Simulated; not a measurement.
**NO (doublet): trial inputs and their diagnosis at distance N1–O2 = 1.043 Å**

2 inputs are run for NO (doublet) as typed; the log has to tell whether the result can be used and what must change.

Method: the settings change from run to run; program: unnamed code, Gaussian basis.

## Step 1: The system

The geometry derives from a PBE0/def2-TZVP stationary point (not a proven minimum). One bond is set to the value named and the two fragments are kept rigid.

2 atoms, charge 0, spin multiplicity 2.

Atoms are counted from 1 here; the program's logs count them from 0.

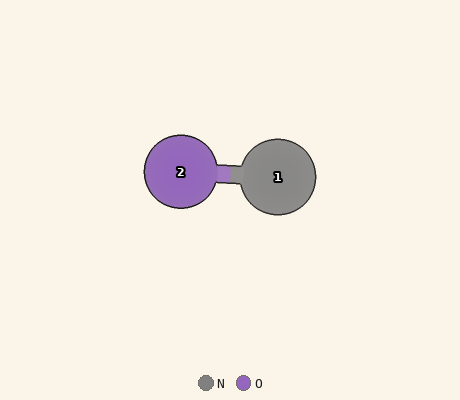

The structure; nitrogen grey, oxygen purple; atoms are numbered from 1 in the order of the file.

## Step 2: Input 1

in.yaml

```yaml
crystal:
  periodic: [false, false, false]
  atoms:
    - {symbol: N, position_ang: [0.000000, 0.000000, 0.000000]}
    - {symbol: O, position_ang: [0.000000, 0.000000, 1.043000]}
basis:
  gaussian: {orbitals: 6-31G}
magnetization: {spin_polarized: false, initial_magnetization: 1}
correlation: {method: sc_nevpt2, electrons: outside_noble_gas}
accuracy: high
```

The run is started by

```console
$ dft run in.yaml --threads 1 --pin off --events-out ev --progress --plain --max-ram 2393MiB
```

What it wrote:

```text
Error: this correlation method needs an active space: name one as the reference
```

Wall time 0.03 s (1 thread of Arm Neoverse V2, shared host).

Diagnosis: The run was refused. This method needs an active space and has none. To mend it, add an active_space block.

## Step 3: Input 2

in.yaml

```yaml
crystal:
  periodic: [false, false, false]
  atoms:
    - {symbol: N, position_ang: [0.000000, 0.000000, 0.000000]}
    - {symbol: O, position_ang: [0.000000, 0.000000, 1.043000]}
basis:
  gaussian: {orbitals: 6-31G}
magnetization: {spin_polarized: false, initial_magnetization: 1}
correlation: {active_space: {ras: {orbitals: [7, 1, 10], electrons: 12, max_holes: 2, max_particles: 2}, fixed_orbitals: true}}
```

The command is unchanged.

What it wrote:

```text
Functional definition: HF
  name "HF"
  cite "Fock, Z. Phys. 61, 126 (1930) doi:10.1007/BF01340294"
  parent pbe
  exchange = exact_x
  correlation = 0
212 factors; integrals over basis functions are off by at most 1.2e-4 eV
mean field evaluation 1: about -3513.6032 eV, gradient 1.2e1 eV
mean field evaluation 2: about -3513.6317 eV, gradient 1.2e1 eV
mean field evaluation 4: about -3514.0293 eV, gradient 3.2e0 eV
mean field evaluation 8: about -3514.0494 eV, gradient 1.8e-3 eV
mean field evaluation 16: about -3514.0565 eV, gradient 4.5e-3 eV
mean field -3514.04944139 eV, -129.1389350627 hartree, gradient 2.1e-6 eV, S^2 0.750000; 2 other end points of the search recorded, 0 dependent functions left out
reference -3514.04944139 eV, -129.1389350627 hartree; 8, 7 occupied and 10, 11 virtual orbitals, 212 factors
Error: 12 electrons in 18 orbitals form no window around the highest filled level of the reference
```

It took 0.09 s on 1 thread of Arm Neoverse V2, shared host.

**Diagnosis.** The run stopped with an error. The electron count of the restricted space is wrong. Fix: count the correlated electrons again.

## Step 4: Summary

```csv
input,level,ended,cause,time
1,'sc_nevpt2'/6-31G,refused,this method needs an active space and has none,0.03 s
2,CISD/6-31G,stopped by an error,the electron count of the restricted space is wrong,0.09 s
```

1 refused, 1 stopped by an error.
